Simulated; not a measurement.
**Charge state 0 of Pb_Ga in GaN (F-43m)**

Aim: the structure, spin and electronic states of Pb_Ga in GaN (F-43m) with charge 0. The model is a cell of 54 host atoms with 1 Ga taken out and 1 Pb put in.

Main program and level: unnamed code; plane-wave PAW DFT, r2SCAN; relaxation and single points of a defect supercell.

**1. Starting point**

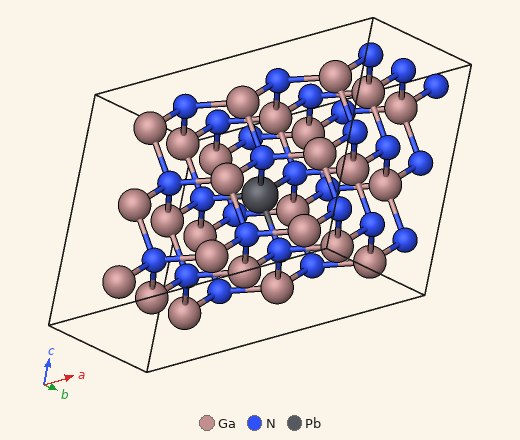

The cell as given, slightly off an axis (gallium pink, nitrogen blue, lead dark grey).

The cell holds 54 atoms: 26 Ga, 27 N and 1 Pb. Cell: a = 9.542 Å, b = 9.542 Å, c = 9.542 Å, α = 60.0°, β = 60.0°, γ = 60.0°. It derives from GaN (space group F-43m). Nearest the centre at fractional (0.333, 0.667, 0.667): Pb35 at 0.00 Å, N30 at 1.95 Å, N18 at 1.95 Å, N34 at 1.95 Å, N36 at 1.95 Å, Ga33 at 3.18 Å, Ga17 at 3.18 Å, Ga29 at 3.18 Å.

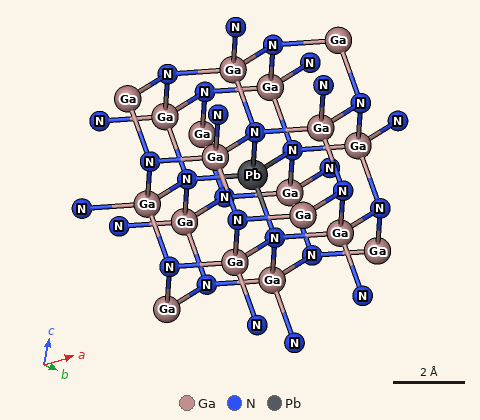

The atoms within 5 Å of the centre.

Coordinates:

```xyz
54
Lattice="0.0000 6.7473 6.7473 6.7473 0.0000 6.7473 6.7473 6.7473 0.0000" Properties=species:S:1:pos:R:3 pbc="T T T"
Ga    0.0000    0.0000    0.0000
N     1.1245    1.1245    1.1245
Ga    2.2491    2.2491    0.0000
N     3.3736    3.3736    1.1245
Ga    4.4982    4.4982    0.0000
N     5.6227    5.6227    1.1245
Ga    2.2491    0.0000    2.2491
N     3.3736    1.1245    3.3736
Ga    4.4982    2.2491    2.2491
N     5.6227    3.3736    3.3736
Ga    6.7473    4.4982    2.2491
N     7.8718    5.6227    3.3736
Ga    4.4982    0.0000    4.4982
N     5.6227    1.1245    5.6227
Ga    6.7473    2.2491    4.4982
N     7.8718    3.3736    5.6227
Ga    8.9964    4.4982    4.4982
N    10.1209    5.6227    5.6227
Ga    0.0000    2.2491    2.2491
N     1.1245    3.3736    3.3736
Ga    2.2491    4.4982    2.2491
N     3.3736    5.6227    3.3736
Ga    4.4982    6.7473    2.2491
N     5.6227    7.8718    3.3736
Ga    2.2491    2.2491    4.4982
N     3.3736    3.3736    5.6227
Ga    4.4982    4.4982    4.4982
N     5.6227    5.6227    5.6227
Ga    6.7473    6.7473    4.4982
N     7.8718    7.8718    5.6227
Ga    4.4982    2.2491    6.7473
N     5.6227    3.3736    7.8718
Ga    6.7473    4.4982    6.7473
N     7.8718    5.6227    7.8718
Pb    8.9964    6.7473    6.7473
N    10.1209    7.8718    7.8718
Ga    0.0000    4.4982    4.4982
N     1.1245    5.6227    5.6227
Ga    2.2491    6.7473    4.4982
N     3.3736    7.8718    5.6227
Ga    4.4982    8.9964    4.4982
N     5.6227   10.1209    5.6227
Ga    2.2491    4.4982    6.7473
N     3.3736    5.6227    7.8718
Ga    4.4982    6.7473    6.7473
N     5.6227    7.8718    7.8718
Ga    6.7473    8.9964    6.7473
N     7.8718   10.1209    7.8718
Ga    4.4982    4.4982    8.9964
N     5.6227    5.6227   10.1209
Ga    6.7473    6.7473    8.9964
N     7.8718    7.8718   10.1209
Ga    8.9964    8.9964    8.9964
N    10.1209   10.1209   10.1209
```

Screening for the image-charge correction: ε∞ = 6.00, ε0 = 10.56, computed on the host (DFPT, PBEsol, on the r2SCAN cell), and a cell off the functional's own equilibrium shifts the ionic part.

The cell's shortest repeat is 9.5 Å.

Spin is on, and the cell's moment is fixed at 1 μB.

**2. Geometry, r2SCAN**

Random displacements of about 0.05 Å break the site symmetry at the start, so that the relaxation can reach a distorted minimum if there is one. Forces are taken on a 2×2×2 shifted mesh. The electron count is odd, so at least one spin is unpaired; this run locks the moment at 1 μB.

The input, q0_M1.relax/input.yaml:

```yaml
crystal:
  lattice:
    - [0.0, 6.74729083, 6.74729083]
    - [6.74729083, 0.0, 6.74729083]
    - [6.74729083, 6.74729083, 0.0]
  atoms:
    - { symbol: Ga, position: [0.0, 0.0, 0.0] }
    - { symbol: "N", position: [0.08333333, 0.08333333, 0.08333333] }
    - { symbol: Ga, position: [0.0, 0.0, 0.33333333] }
    - { symbol: "N", position: [0.08333333, 0.08333333, 0.41666667] }
    - { symbol: Ga, position: [0.0, 0.0, 0.66666667] }
    - { symbol: "N", position: [0.08333333, 0.08333333, 0.75] }
    - { symbol: Ga, position: [0.0, 0.33333333, 0.0] }
    - { symbol: "N", position: [0.08333333, 0.41666667, 0.08333333] }
    - { symbol: Ga, position: [0.0, 0.33333333, 0.33333333] }
    - { symbol: "N", position: [0.08333333, 0.41666667, 0.41666667] }
    - { symbol: Ga, position: [0.0, 0.33333333, 0.66666667] }
    - { symbol: "N", position: [0.08333333, 0.41666667, 0.75] }
    - { symbol: Ga, position: [0.0, 0.66666667, 0.0] }
    - { symbol: "N", position: [0.08333333, 0.75, 0.08333333] }
    - { symbol: Ga, position: [0.0, 0.66666667, 0.33333333] }
    - { symbol: "N", position: [0.08333333, 0.75, 0.41666667] }
    - { symbol: Ga, position: [0.0, 0.66666667, 0.66666667] }
    - { symbol: "N", position: [0.08333333, 0.75, 0.75] }
    - { symbol: Ga, position: [0.33333333, 0.0, 0.0] }
    - { symbol: "N", position: [0.41666667, 0.08333333, 0.08333333] }
    - { symbol: Ga, position: [0.33333333, 0.0, 0.33333333] }
    - { symbol: "N", position: [0.41666667, 0.08333333, 0.41666667] }
    - { symbol: Ga, position: [0.33333333, 0.0, 0.66666667] }
    - { symbol: "N", position: [0.41666667, 0.08333333, 0.75] }
    - { symbol: Ga, position: [0.33333333, 0.33333333, 0.0] }
    - { symbol: "N", position: [0.41666667, 0.41666667, 0.08333333] }
    - { symbol: Ga, position: [0.33333333, 0.33333333, 0.33333333] }
    - { symbol: "N", position: [0.41666667, 0.41666667, 0.41666667] }
    - { symbol: Ga, position: [0.33333333, 0.33333333, 0.66666667] }
    - { symbol: "N", position: [0.41666667, 0.41666667, 0.75] }
    - { symbol: Ga, position: [0.33333333, 0.66666667, 0.0] }
    - { symbol: "N", position: [0.41666667, 0.75, 0.08333333] }
    - { symbol: Ga, position: [0.33333333, 0.66666667, 0.33333333] }
    - { symbol: "N", position: [0.41666667, 0.75, 0.41666667] }
    - { symbol: Pb, position: [0.33333333, 0.66666667, 0.66666667] }
    - { symbol: "N", position: [0.41666667, 0.75, 0.75] }
    - { symbol: Ga, position: [0.66666667, 0.0, 0.0] }
    - { symbol: "N", position: [0.75, 0.08333333, 0.08333333] }
    - { symbol: Ga, position: [0.66666667, 0.0, 0.33333333] }
    - { symbol: "N", position: [0.75, 0.08333333, 0.41666667] }
    - { symbol: Ga, position: [0.66666667, 0.0, 0.66666667] }
    - { symbol: "N", position: [0.75, 0.08333333, 0.75] }
    - { symbol: Ga, position: [0.66666667, 0.33333333, 0.0] }
    - { symbol: "N", position: [0.75, 0.41666667, 0.08333333] }
    - { symbol: Ga, position: [0.66666667, 0.33333333, 0.33333333] }
    - { symbol: "N", position: [0.75, 0.41666667, 0.41666667] }
    - { symbol: Ga, position: [0.66666667, 0.33333333, 0.66666667] }
    - { symbol: "N", position: [0.75, 0.41666667, 0.75] }
    - { symbol: Ga, position: [0.66666667, 0.66666667, 0.0] }
    - { symbol: "N", position: [0.75, 0.75, 0.08333333] }
    - { symbol: Ga, position: [0.66666667, 0.66666667, 0.33333333] }
    - { symbol: "N", position: [0.75, 0.75, 0.41666667] }
    - { symbol: Ga, position: [0.66666667, 0.66666667, 0.66666667] }
    - { symbol: "N", position: [0.75, 0.75, 0.75] }
  host:
    repeats: [3, 3, 3]
    atoms:
      - { symbol: Ga, position: [0.0, 0.0, 0.0] }
      - { symbol: "N", position: [0.25, 0.25, 0.25] }
basis:
  ecutwfc: 500
  xc_grid: 2
hamiltonian:
  xc: r2scan
  pseudopotentials: { kind: paw, paw: { folder: soft_1 } }
kpoints:
  mp_grid: { grid: [2, 2, 2], shift: [0.5, 0.5, 0.5] }
magnetization:
  spin_polarized: true
  initial_magnetization: 1
  spin_locking: { lock_magnetization: hard }
scf:
  occupations: { method: fixed }
  max_iter: 100
output:
  forces: true
  charged_corrections:
    epsilon: 6.0
    static_epsilon: 10.56
    defect_position: [0.333333, 0.666667, 0.666667]
relax:
  f_tol: 0.02
  max_steps: 80
  random_displacement: { amplitude: 0.05, seed: 2917 }
checkpoint:
  write: "../q0_M1.relax.run"
  compress: false
  write_wavefunctions: true
  write_every: 100000
```

Run with:

```bash
dft run input.yaml --threads 4 --pin off --max-ram 15073MiB --backend cpu --events-out ev --progress --plain --runs-dir out
```

Numbers of over 12 decimals in the logs are rounded to 6 here.

What it wrote:

```text
[... repeated set-up lines and file paths are left out, and long positions are rounded to six places ...]
Warning: This run holds its total moment fixed (magnetization.spin_locking.lock_magnetization: hard) and mixes its density by anderson or broyden (scf.mixing.algorithm, typed or taken by auto). [...]
Engine: dft, aarch64-unknown-linux-gnu
Pseudopotentials: kind: paw
Pseudopotential: Ga, paw, valence charge 13, recommended cutoff 500 eV (meta_gga), soft_1/Ga.paw
Pseudopotential: N, paw, valence charge 5, recommended cutoff 500 eV (meta_gga), soft_1/N.paw
Pseudopotential: Pb, paw, valence charge 14, recommended cutoff 500 eV (meta_gga), soft_1/Pb.paw
Functional definition: r2SCAN
  parameter k0 = 0.174
  parameter k1 = 0.065
  parameter a1 = 4.9479
  exchange = r2scan_x(k0 = k0, k1 = k1, a1 = a1)
  correlation = r2scan_c
Crystal: 54 atoms, lattice volume = 614.353 Å³
Basis set: ecut = 500 eV, 15593 PW (Γ), exchange–correlation on 144×144×144 points (8 copies of the dense FFT grid, shifted against one another)
Bands: 298, of which v1, the nominal top of the filled ones, is band 244 counted from 1 (243 counted from 0)
Symmetry: 1 space group operations
k-points: 4 of 8 (time reversal used)
Non-local potential: Ga, projectors of the file, l = 0: 2, l = 1: 2, l = 2: 3, l = 3: 1
Non-local potential: N, projectors of the file, l = 0: 2, l = 1: 2, l = 2: 1
Non-local potential: Pb, projectors of the file, l = 0: 2, l = 1: 2, l = 2: 2, l = 3: 1
PAW form: soft (Blöchl's): semilocal exchange-correlation on the pseudo side does not see the compensation charge
PAW frozen core: Ga, regenerated for the run's functional (the file was generated under x = pbe(κ = 0.804, μ = 0.219515), c = pbe(β = 0.066725))
PAW frozen core: N, regenerated for the run's functional (the file was generated under x = pbe(κ = 0.804, μ = 0.219515), c = pbe(β = 0.066725))
PAW frozen core: Pb, regenerated for the run's functional (the file was generated under x = pbe(κ = 0.804, μ = 0.219515), c = pbe(β = 0.066725))
PAW one-centre angular grid: Ga, 590 points (default); XC on 160 Gauss nodes
PAW one-centre angular grid: N, 302 points (default); XC on 160 Gauss nodes
PAW one-centre angular grid: Pb, 590 points (default); XC on 160 Gauss nodes
Initial density: superposition of atomic densities (chi_scale 0.1, normalization cell, long waves kept (reshape's long-wave potential 0.31 eV rms))
Starting moments: Σ|m| = 1 μB on 54 of 54 sites
Initial wavefunctions: pseudopotential atomic-orbital guess
Functional: x = r2scan, c = r2scan; τ floored in thin density (d = 2e-4 eV/Å³)
SCF iter   1: F=—  HF=-120902.138491 eV  |F-HF|=—  |Δ(HF+E_count)|=         —  Δρ=6.02e-2 (↑5.80e-2 ↓6.02e-2)  dr2=7.64e1  dr2_τ=2.04e0  dr2_m=2.53e-2  M=1.000 μB ∫|m|=1.037 μB  β_m=1.20  ethr=3.10e-3  ⟨swp⟩=5.0  Hψ=6943  notcnv=0  defer=402
preconditioner: auto → Resta (q_TF=auto, 2.625 Å⁻¹)  ε∞=4.4  [insulator: Δε(μ)=0.583 eV  Ē_g=17.932 eV  n_scr=168 (ndim 8)  ℏωp=33.1 eV  f_vac=0.000  ε∞_Penn≈4.4]
spin=Collinear: Resta preconditioning applied to the charge; magnetization (m = ρ↑ − ρ↓) channel mixes plain (no charge-response kernel on spin).
SCF iter   2: F=—  HF=-120889.113354 eV  |F-HF|=—  |Δ(HF+E_count)|=    1.30e1  Δρ=3.75e-2 (↑3.75e-2 ↓3.69e-2)  dr2=2.75e1  dr2_τ=1.07e-1  dr2_m=1.16e-3  M=1.000 μB ∫|m|=1.075 μB  β_m=1.20  ethr=3.10e-3  ⟨swp⟩=2.6  Hψ=4567  notcnv=0  defer=407  κ⁻¹=1.0e0(r=1)
SCF iter   3: F=—  HF=-120886.139880 eV  |F-HF|=—  |Δ(HF+E_count)|=    2.97e0  Δρ=1.70e-2 (↑1.66e-2 ↓1.70e-2)  dr2=4.23e0  dr2_τ=2.43e-2  dr2_m=2.63e-3  M=1.000 μB ∫|m|=1.088 μB  β_m=1.20  ethr=3.10e-3  ⟨swp⟩=4.0  Hψ=4081  notcnv=0  defer=411  κ⁻¹=7.7e-2(r=2)
SCF iter   4: F=—  HF=-120885.944612 eV  |F-HF|=—  |Δ(HF+E_count)|=   1.95e-1  Δρ=9.56e-3 (↑9.56e-3 ↓9.36e-3)  dr2=1.24e0  dr2_τ=1.21e-2  dr2_m=7.07e-4  M=1.000 μB ∫|m|=1.092 μB  β_m=1.20  ethr=8.68e-4  ⟨swp⟩=3.2  Hψ=3165  notcnv=0  defer=419  κ⁻¹=9.9e-3(r=3)
SCF iter   5: F=—  HF=-120885.846110 eV  |F-HF|=—  |Δ(HF+E_count)|=   9.85e-2  Δρ=2.15e-3 (↑2.15e-3 ↓1.88e-3)  dr2=9.59e-2  dr2_τ=5.83e-4  dr2_m=1.38e-3  M=1.000 μB ∫|m|=1.104 μB  β_m=1.20  ethr=2.54e-4  ⟨swp⟩=3.4  Hψ=2926  notcnv=0  defer=420  κ⁻¹=6.0e-4(r=4)
SCF iter   6: F=—  HF=-120885.867649 eV  |F-HF|=—  |Δ(HF+E_count)|=   2.15e-2  Δρ=1.93e-3 (↑1.72e-3 ↓1.93e-3)  dr2=3.83e-2  dr2_τ=3.64e-4  dr2_m=1.75e-4  M=1.000 μB ∫|m|=1.102 μB  β_m=1.20  ethr=1.97e-5  ⟨swp⟩=3.5  Hψ=4134  notcnv=0  defer=420  κ⁻¹=3.2e-4(r=5)
SCF iter   7: F=—  HF=-120885.891592 eV  |F-HF|=—  |Δ(HF+E_count)|=   2.39e-2  Δρ=7.88e-4 (↑7.88e-4 ↓6.91e-4)  dr2=7.23e-3  dr2_τ=4.62e-5  dr2_m=9.91e-5  M=1.000 μB ∫|m|=1.097 μB  β_m=1.20  ethr=7.86e-6  ⟨swp⟩=3.6  Hψ=3975  notcnv=0  defer=420  κ⁻¹=6.0e-5(r=6)
SCF iter   8: F=—  HF=-120885.892890 eV  |F-HF|=—  |Δ(HF+E_count)|=   1.30e-3  Δρ=2.27e-4 (↑2.19e-4 ↓2.27e-4)  dr2=7.82e-4  dr2_τ=8.08e-6  dr2_m=5.45e-6  M=1.000 μB ∫|m|=1.098 μB  β_m=1.20  ethr=1.48e-6  ⟨swp⟩=2.1  Hψ=4337  notcnv=0  defer=420  κ⁻¹=2.2e-5(r=7)
SCF iter   9: F=—  HF=-120885.892961 eV  |F-HF|=—  |Δ(HF+E_count)|=   7.09e-5  Δρ=1.03e-4 (↑1.03e-4 ↓1.02e-4)  dr2=1.58e-4  dr2_τ=2.78e-6  dr2_m=8.87e-6  M=1.000 μB ∫|m|=1.099 μB  β_m=1.20  ethr=1.61e-7  ⟨swp⟩=3.0  Hψ=4083  notcnv=0  defer=420  κ⁻¹=2.3e-6(r=8)
[...]
relax step   1: F+E_penalty+E_count = -120885.89326810 eV  Δ(F+E_penalty+E_count) = +0.000e0 eV  max|allowed force component| = 5.256e0 eV/Å  Δτ_max = 0.0000 Å  (12 SCF iters, dr2 threshold 1.00e-5 eV, accepted)
[...]
relax step   2: F+E_penalty+E_count = -120889.09439107 eV  Δ(F+E_penalty+E_count) = -3.201e0 eV  max|allowed force component| = 1.593e0 eV/Å  Δτ_max = 0.1936 Å  (9 SCF iters, dr2 threshold 1.00e-4 eV, accepted)
relax step   3: F+E_penalty+E_count = -120889.82767002 eV  Δ(F+E_penalty+E_count) = -7.333e-1 eV  max|allowed force component| = 1.011e-1 eV/Å  Δτ_max = 0.1074 Å  (8 SCF iters, dr2 threshold 1.00e-4 eV, accepted)
relax step   4: F+E_penalty+E_count = -120889.83370709 eV  Δ(F+E_penalty+E_count) = -6.037e-3 eV  max|allowed force component| = 2.025e-2 eV/Å  Δτ_max = 0.0090 Å  (8 SCF iters, dr2 threshold 6.39e-7 eV, accepted)
[...]
relax step   5: F+E_penalty+E_count = -120889.83394335 eV  Δ(F+E_penalty+E_count) = -2.363e-4 eV  max|allowed force component| = 4.026e-3 eV/Å  Δτ_max = 0.0047 Å  (7 SCF iters, accepted)
NSCF: frozen V_eff on 4 k-points
the band table was solved once a step of the walk had ended and its energy, with any forces and stress, was formed, with the checks that follow a solve (9484 applications of the Hamiltonian). They found nothing against the state; [...]
iter 1 solved again at ethr=7.09e-12 eV; its pass at ethr=3.10e-3 eV (dr2=3.45e-8 eV) is discarded
SCF iter   1: F=—  HF=-120889.833943 eV  |F-HF|=—  |Δ(HF+E_count)|=         —  Δρ=1.40e-6 (↑1.40e-6 ↓1.40e-6)  dr2=3.45e-8  dr2_τ=3.56e-10  dr2_m=5.81e-10  M=1.000 μB ∫|m|=1.203 μB  β_m=1.20  ethr=7.09e-12  ⟨swp⟩=1.0  Hψ=6624  notcnv=0
SCF iter   2: F=-120889.833943 eV  HF=-120889.833943 eV  |F-HF|=2.89e-8  |Δ(HF+E_count)|=   2.58e-8  Δρ=9.68e-7 (↑9.67e-7 ↓9.68e-7)  dr2=1.81e-8  dr2_τ=1.26e-10  dr2_m=1.89e-11  M=1.000 μB ∫|m|=1.203 μB  ethr=7.09e-12  ⟨swp⟩=2.5  Hψ=4368  notcnv=0
SCF 6 converged in 2 iterations: F = -120889.833943 eV  dr2 = 1.81e-8
NSCF: frozen V_eff on 4 k-points
the band table was solved once a step of the walk had ended and its energy, with any forces and stress, was formed, with the checks that follow a solve (7233 applications of the Hamiltonian). They found nothing against the state; [...]
SCF converged after 2 iterations
Stability not checked: this state was not tested for a lower state beside it, because the mixer in use, unlike msr1, does not test its closes by its own steps (another_mixer; see scf.mixing.algorithm and scf.lower_state_search)
Magnetization: 1.0000 μB (244.0000 up, 243.0000 down)
Absolute magnetization: 1.1560 μB (∫|ρ↑−ρ↓|, with the PAW one-centre terms)
Spin contamination: 0.0058 ħ² per cell (⟨S²⟩ above its minimum at these occupations)
Per-site moments (μB) at R_I (Å): [(2.6728472833407115e-5, 0.803605), (0.000866964, 0.803575), (3.0024031150563353e-5, 0.803573), [... 51 left out ...]
Free energy (F): -120889.833943 eV
Harris-Foulkes:  -120889.833943 eV  (|F-HF|=2.89e-8)
Internal energy: -120889.833943 eV  (E = F + TS)
E sigma→0 (E₀):  -120889.833943 eV
Fermi energy:    12.126218 (↑ 12.126218, ↓ 9.750698) eV
--- Per-component energies (eV) ---
  E_band       = -278.630287
  E_kinetic    = 6696.508176
  E_local      = -37617.888395  (includes V_loc(G=0)·N_el)
  E_nonlocal   = -1032.916100
  E_hartree    = 23702.870045
  E_xc         = -3270.107713
  E_vxc        = -3883.016111  (∫ρ·V_xc dr)
  E_paw        = -66232.772864  (= ΣΔE_a)
  E_vpaw       = -12061.438007  (= ΣTr[D̂ρ^β])
  E_aug_tail   = 0.000446  (compensation charges beyond the density's cutoff)
  E_vtau       = 214.379633  (kinetic-family band-sum trace: ∫τ·v_τ [+ j·A + Jᵃ·Aᵃ] dr)
  E_ewald      = -43118.714892
  E_core_change = -16.812647  (= ΣΔE_core)
  E_smearing   = -0.000000  (= −TS)
  E_closure    = -0.000000  (closes the sum)
  Σ components = -120889.833943   (vs F -120889.833943, Δ=0.00e0)
--- Forces (eV/Å), atoms counted from 1 ---
  atom   1  Ga     0.00164222     0.00020539     0.00038027
  atom   2  N      0.00033375     0.00014658     0.00008730
  [... 14 atoms left out ...]
  atom  17  Ga     0.00000277    -0.00067105    -0.00053867
  atom  18  N      0.00400237     0.00287722     0.00113123
  [... 6 atoms left out ...]
  atom  25  Ga     0.00026590    -0.00035768     0.00027633
  [... 3 atoms left out ...]
  atom  29  Ga    -0.00063542     0.00027820    -0.00014478
  atom  30  N      0.00263434     0.00397615    -0.00025976
  [... 2 atoms left out ...]
  atom  33  Ga    -0.00095769    -0.00067388     0.00054953
  atom  34  N      0.00140208    -0.00010173     0.00399780
  atom  35  Pb     0.00073261     0.00049433     0.00068447
  atom  36  N     -0.00063074    -0.00184024    -0.00271218
  [... 10 atoms left out ...]
  atom  47  Ga     0.00018601    -0.00056942     0.00007041
  [... 7 atoms left out ...]
  max |Σ_I F_I| component: 4.84e-3 eV/Å
--- Band table (eV; the first three rows and the last of 8) ---
  k-point 0 ↑: bands = ["-7.1148", "-7.0668", "-7.0664", "-7.0075", [... 290 left out ...] "19.2177", "19.4464", "20.0584", "20.0587"]
  k-point 1 ↑: bands = ["-7.1076", "-7.0656", "-7.0649", "-6.8268", [... 290 left out ...] "18.9342", "19.3188", "19.5631", "19.7939"]
  [... further k-points left out ...]
--- Relaxed structure (5 steps of the walk, 5 accepted, 0 SCFs on fresh bases) ---
  F+E_penalty+E_count = -120889.83394335 eV   max|allowed force component| = 4.026e-3 eV/Å
  atoms:
    - { symbol: Ga, position: [-0.000723, 4.840039250420295e-5, 0.000263] }
    - { symbol: N, position: [0.082835, 0.083296, 0.083506] }
    [... 14 atoms left out ...]
    - { symbol: Ga, position: [-0.005301, 0.666548, 0.666755] }
    - { symbol: N, position: [0.049895, 0.760880, 0.761064] }
    [... 6 atoms left out ...]
    - { symbol: Ga, position: [0.332512, 0.328759, 0.005039] }
    [... 3 atoms left out ...]
    - { symbol: Ga, position: [0.332462, 0.328797, 0.666755] }
    - { symbol: N, position: [0.426790, 0.384040, 0.761038] }
    [... 2 atoms left out ...]
    - { symbol: Ga, position: [0.332461, 0.666538, 0.329027] }
    - { symbol: N, position: [0.426774, 0.760823, 0.384293] }
    - { symbol: Pb, position: [0.332747, 0.666873, 0.667117] }
    - { symbol: N, position: [0.427156, 0.761211, 0.761406] }
    [... 10 atoms left out ...]
    - { symbol: Ga, position: [0.670771, 0.328751, 0.666797] }
    [... 7 atoms left out ...]
```

The job ended after 13 min (4 threads of Arm Neoverse V1, shared host; peak memory 6.1 GiB).

(Part 1 of 2 ends here.)

[Logs are printed without paths, hosts, clocks, repeated set-up lines and the standing remarks that a program may print on its own settings, such as how far it seeks lower states.]

[Hosts, paths, dates, database ids (printed as entryN), source tags and the programs' standing remarks are cut or masked in the printed files.]

[A defect's name tells the site on which it was built; relaxed atoms can leave that site.]

[For some hosts the program warned that the k-mesh of the response run may be too coarse for force constants and the static dielectric constant; such warnings are not shown here.]
